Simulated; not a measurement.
# K vacancy in KCl: how the atoms around it move

A K vacancy in KCl, a crystal with space group Fm3̄m: charge state −1, in a supercell of 53 atoms. The atoms were relaxed with PBEsol.

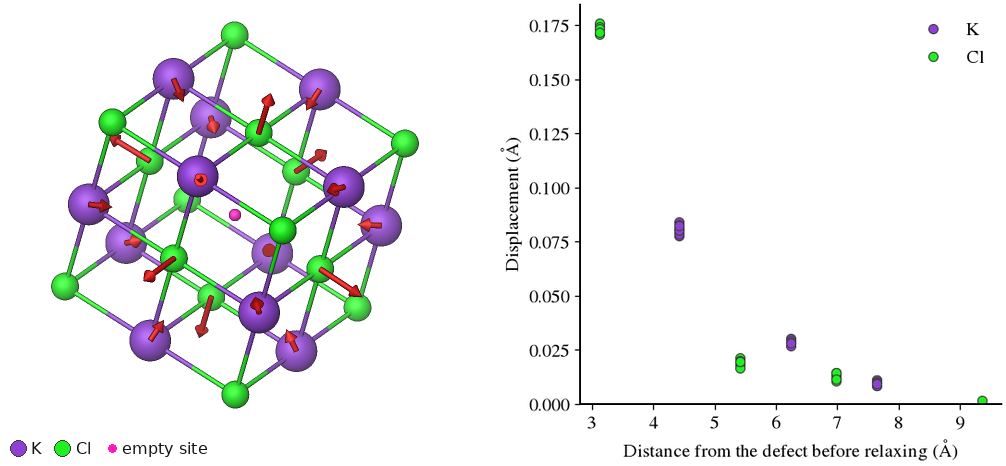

Left: the surroundings of the defect before relaxing, with arrows 9 times as long as the displacements. Right: how far each atom moves.

The nearest neighbours of the empty site are six Cl. Their distance from it grows from 3.12 to 3.29 Å on average. The largest displacement is 0.18 Å; beyond 6.6 Å, half the shortest distance between a defect and its periodic image, no atom moves by more than 0.02 Å.

Measured cost: 55 s on 4 threads of Arm Neoverse V2, shared host (relaxation of atoms, PBEsol, K26Cl27, 53 atoms, charge -1, k-mesh 1×1×1, cutoff 420 eV).
